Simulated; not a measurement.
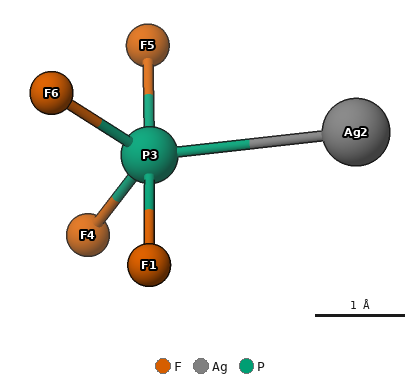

Fig. 1: The structure (ball-and-stick view, seen at a tilt; atoms are numbered from 1 in the order of the input). Sticks mark near contacts. Bond lengths as drawn: Ag–P 2.38 Å and F–P 1.56 to 1.64 Å.

**Single-point calculation of AgPF₄**

System: AgPF₄.
Method: RKS wB97X-V/def2-TZVP.

The geometry comes from this level: PBE0-D4/def2-TZVP.

**Input file**
```yaml
crystal:
  periodic: [false, false, false]
  atoms:
    - {symbol: F, position_ang: [-1.001963, -1.029320, 0.790297]}
    - {symbol: Ag, position_ang: [1.845726, -1.313643, 0.344186]}
    - {symbol: P, position_ang: [-0.068987, 0.049066, -0.012888]}
    - {symbol: F, position_ang: [-1.039886, -0.031745, -1.234693]}
    - {symbol: F, position_ang: [0.843676, 1.141870, -0.819924]}
    - {symbol: F, position_ang: [-0.578576, 1.183761, 0.933022]}
basis:
  gaussian: {orbitals: def2-TZVP}
hamiltonian: {xc: {name: wB97X-V}}
```

Run on 4 threads of Arm Neoverse V2, 23 GiB of memory available, shared host.

Command:
```bash
dft run in.yaml --threads 4 --pin off --events-out ev --progress --plain --max-ram 10444MiB
```

**Output**
```
Functional definition: wB97X-V
  name "wB97X-V"
  cite "Mardirossian & Head-Gordon, Phys. Chem. Chem. Phys. 16, 9904 (2014) doi:10.1039/C3CP54374A"
  cite "Becke, J. Chem. Phys. 107, 8554 (1997) doi:10.1063/1.475007"
  cite "Vydrov & Van Voorhis, J. Chem. Phys. 133, 244103 (2010) doi:10.1063/1.3521275"
  parameter omega = 0.3/bohr
  parameter cx = 0.167
  parameter cx1 = 0.603
  parameter cx2 = 1.194
  parameter css0 = 0.556
  parameter css1 = -0.257
  parameter cos0 = 1.219
  parameter cos1 = -1.850
  parameter b = 6.0
  parameter c = 0.01
  exchange = spin_sum(e_x_unif_sr(omega)*poly(b97_u_x, 1 - cx, cx1, cx2)) + cx*exact_x_sr(omega) + exact_x_lr(omega)
  correlation = spin_sum(e_c_pw_same_spin*poly(b97_u_same, css0, css1))
      + integral(e_c_pw_opposite_spin*poly(b97_u_opposite, cos0, cos1)) + vv10(b, c)
1252 factors; their error is unknown
233 factors; integrals over basis functions are off by at most 1.7e-5 eV
mean field evaluation 1: about -24152.8997 eV, gradient 6.4e1 eV
mean field evaluation 2: about -24152.1158 eV, gradient 7.5e1 eV
mean field evaluation 4: about -24159.0391 eV, gradient 1.8e0 eV
mean field evaluation 8: about -24159.0577 eV, gradient 9.8e-2 eV
mean field evaluation 16: about -24159.1055 eV, gradient 2.6e-4 eV
mean field -24159.10547272 eV, -887.8307504927 hartree, gradient 8.1e-5 eV, S^2 0.000000; 0 other end points of the search recorded, 0 dependent functions left out
reference -24159.10547056 eV, -887.8307504133 hartree; 35, 35 occupied and 166, 166 virtual orbitals, 1252 factors
Total energy: -24159.10547056 eV, -887.8307504133 hartree
```

**Key numbers**

| quantity | value |
| --- | --- |
| outcome | converged |
| total energy | −24159.1055 eV |
| SCF solution under orbital rotations | stable |
| wall time | 6 s (CPU time 23 s) |
| peak memory | 0.58 GiB |
